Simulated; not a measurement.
```xyz
8
Lattice="7.8547 0.0000 0.0000 0.0000 11.1793 0.0000 0.0000 0.0000 3.7756" Properties=species:S:1:pos:R:3 pbc="T T T"
Cs    0.0000    0.0000    0.0000
Cs    3.9274    5.5897    0.0000
La    0.0000    5.5897    0.0000
La    3.9274    0.0000    0.0000
La    1.9637    2.7948    1.8878
La    5.8910    8.3845    1.8878
La    1.9637    8.3845    1.8878
La    5.8910    2.7948    1.8878
```

Space group Cmmm; a structure generated by program, which may or may not match a known phase.

These are results of DFT PBE, scalar-relativistic, plane waves, PAW, not measurements.

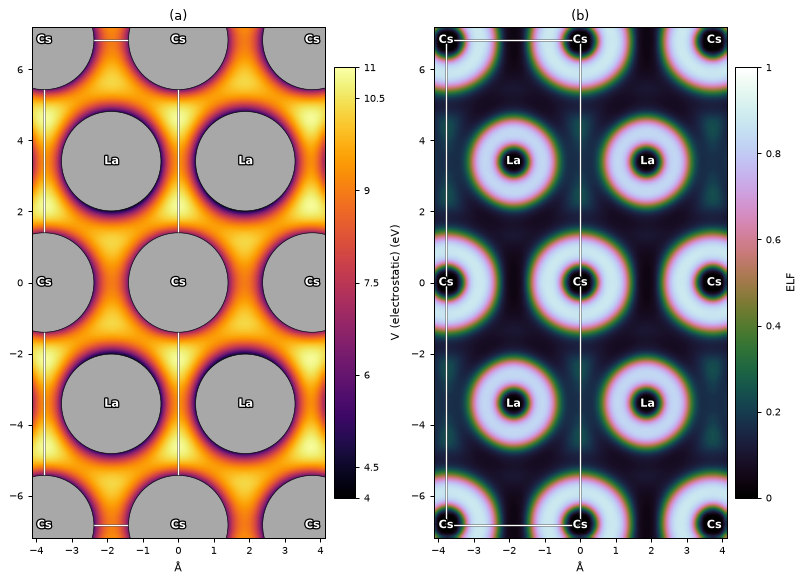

CsLa3. (a) electrostatic potential (local pseudopotential plus Hartree) felt by an electron; (b) electron localisation function on the (11̄0) plane of the conventional cell. Grey discs cover the atomic cores in the potential map.

Core electrons are frozen (PAW), and the valence fields are smoothed inside the atomic spheres.

### Read the bonding off the picture.

- The plane passes through Cs and La nuclei.
- Cs–Cs (3.78 Å): the ELF is about 0.05 at the midpoint (no localised pair shows between them).
- La–La (3.78 Å): the ELF is about 0.15 at the midpoint (no localised pair shows between them).
- Cs–La (3.90 Å): the ELF is about 0.10 at the midpoint (no shared electron pair shows on this line).
- The features right at Cs and La lie inside the PAW spheres, where the map follows smoothed inner orbitals and isn't to be read closely.
- Outside the cores the potential energy rises away from the atoms and is highest about 2.2 Å from the nearest atoms; its zero is arbitrary.

### Metal or insulator at this level of theory?

It is gapless in this calculation (a metal or semimetal).

Cost: the PBE cell relaxation behind this (4 atoms in its input) needed 2.2 min (wall time) on one thread of Intel Xeon 6975P-C (Granite Rapids), with a peak memory of 0.82 GiB. The command was `dft run input.yaml --threads 1 --pin off --max-ram 2560MiB --backend cpu --events-out ev --progress --plain --runs-dir out`. The host was shared with other jobs. The program was a development build.
